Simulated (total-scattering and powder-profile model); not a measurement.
# EuAl₂Ge₂ on a powder diffractometer, simulated

EuAl₂Ge₂, trigonal, space group P3̄m1 (No. 164), a = 4.214 Å and c = 7.320 Å. The scan is simulated, not measured: kinematic lines for Cu Kα₁ and Kα₂ radiation, an instrument's peak width, crystallites of 60 nm and a microstrain of 0.02 %, a background and counting noise; each point is the mean of six steps.

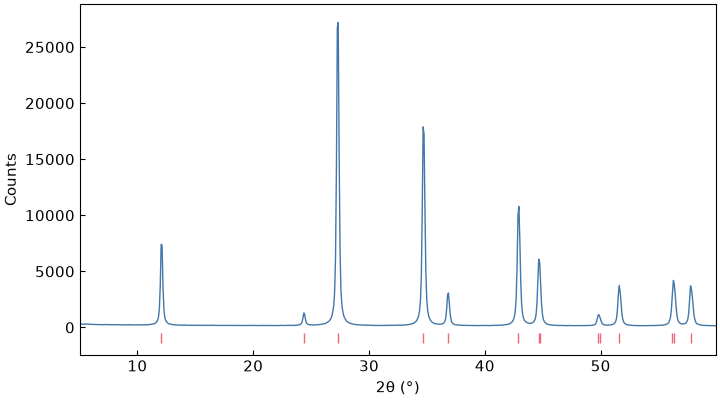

The ticks mark the lines that reach 0.4 % of the strongest. Of the 13 that reach 3 % of the strongest, 11 form maxima of their own and two merge with neighbours. The highest peak, at 27.30°, is (011) with d = 3.266 Å. Kα₂ sets a second peak of half the height beside each line, 0.16° higher for (113) at 57.8°, where a line is 0.23° wide, so that the two merge.
